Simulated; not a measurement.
# Structure of PbTe

PbTe, cubic, space group Fm3̄m (No. 225), a = 6.572 Å. This is the relaxed structure, by PBE.

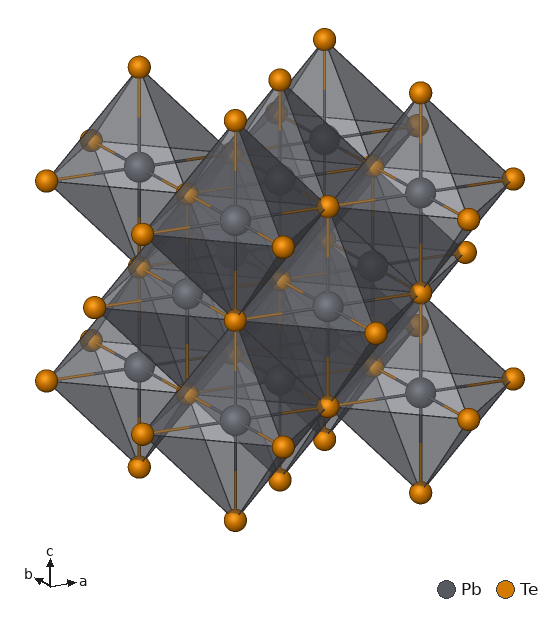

The Pb atoms sit inside the shaded polyhedra. The frame is the conventional cell. Atoms beyond the cell are drawn where they complete the neighbours of those inside.

Each Pb has six Te neighbours, 3.29 Å away, at the corners of a regular octahedron. The PbTe₆ octahedra share edges and corners with one another. Each Te is bound to six Pb. Taken together, the bonds run through the whole crystal in three dimensions.

The conventional cell holds 4 formula units in 283.9 Å³, which makes a density of 7.83 g/cm³.

Run time: 1.8 s on 4 threads of Intel Xeon Platinum 8488C (Sapphire Rapids), shared host (cell relaxation, PBE, TePb, 2 atoms, k-mesh 8×8×8, cutoff 420 eV).
